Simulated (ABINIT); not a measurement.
Li

The calculation's input:

```
# Datasets: ground state, then fixed potential
ndtset 2

# Pseudopotentials
pp_dirpath "./"
pseudos "Li.GGA_PBE-JTH.xml"

# Structure
acell 3.0391429495 3.0391429495 3.0391429495 Angstrom
rprim
    -0.5773502692     0.5773502692     0.5773502692
     0.5773502692    -0.5773502692     0.5773502692
     0.5773502692     0.5773502692    -0.5773502692
ntypat 1
znucl 3
natom 1
typat 1
xred
     0.0000000000     0.0000000000     0.0000000000

# Plane-wave basis
ecut 15.0
pawecutdg 30.0

# Exchange and correlation
ixc -109134

# Bands and occupations
occopt 3
tsmear 0.00183747

# SCF cycle
nstep 100

# Output
iomode 3
prtwf 0
prteig 0
prtebands 0
enunit 1
prtden1 1
prtvha1 1
prtvclmb1 1
prtpot1 1

# Dataset 1
kptopt1 1
ngkpt1 11 11 11
nshiftk1 1
shiftk1 0.0 0.0 0.0
nband1 6
tolvrs1 1.0e-9

# Dataset 2: bands along G-H-N-G-P-H
iscf2 -2
getden2 1
nband2 10
nbdbuf2 2
tolwfr2 1.0e-12
kptopt2 -5
ndivsm2 8
prteig2 1
prtvol2 -3
kptbounds2
     0.0000000000     0.0000000000     0.0000000000
     0.5000000000    -0.5000000000     0.5000000000
     0.0000000000     0.0000000000     0.5000000000
     0.0000000000     0.0000000000     0.0000000000
     0.2500000000     0.2500000000     0.2500000000
     0.5000000000    -0.5000000000     0.5000000000
```

Command:

```sh
abinit run.abi > log 2>&1
```

Below, planes, directions and counts refer to the conventional cell (a = 3.51 Å, b = 3.51 Å, c = 3.51 Å, α = 90.00°, β = 90.00°, γ = 90.00°).

Space group Im-3m.

Method: ABINIT, Kohn-Sham DFT of a periodic cell, PW91, JTH PAW PBE v2.0.

What will maps of the valence pseudo-density show?

Li–Li (3.04 Å): ρ is about 0.05 e/Å³ halfway.

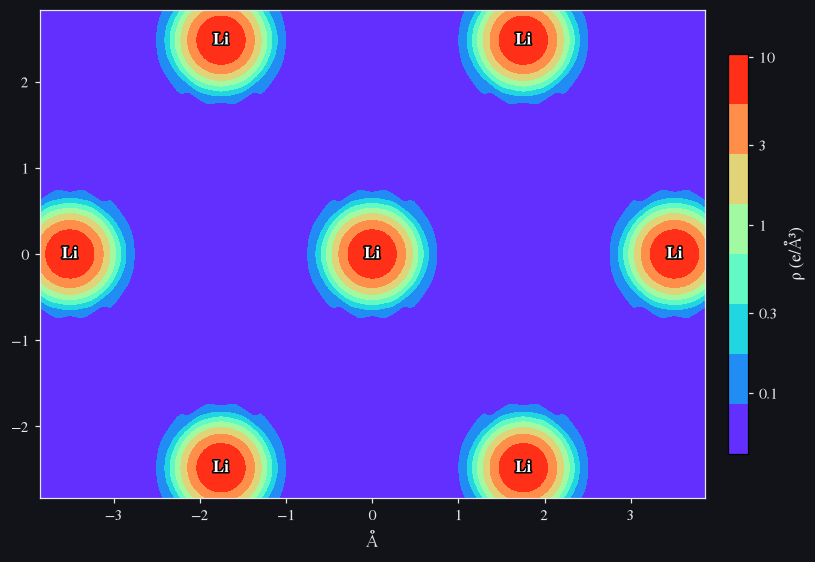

Computed valence pseudo-density on the (011) plane of the conventional cell. 

The density is the valence pseudo-density of a PAW calculation; it isn't the true density close to the nuclei.

Cost: the PW91 band structure behind this needed 7 s on one thread of Arm Neoverse V1. The host was shared with other jobs, which can slow a run.
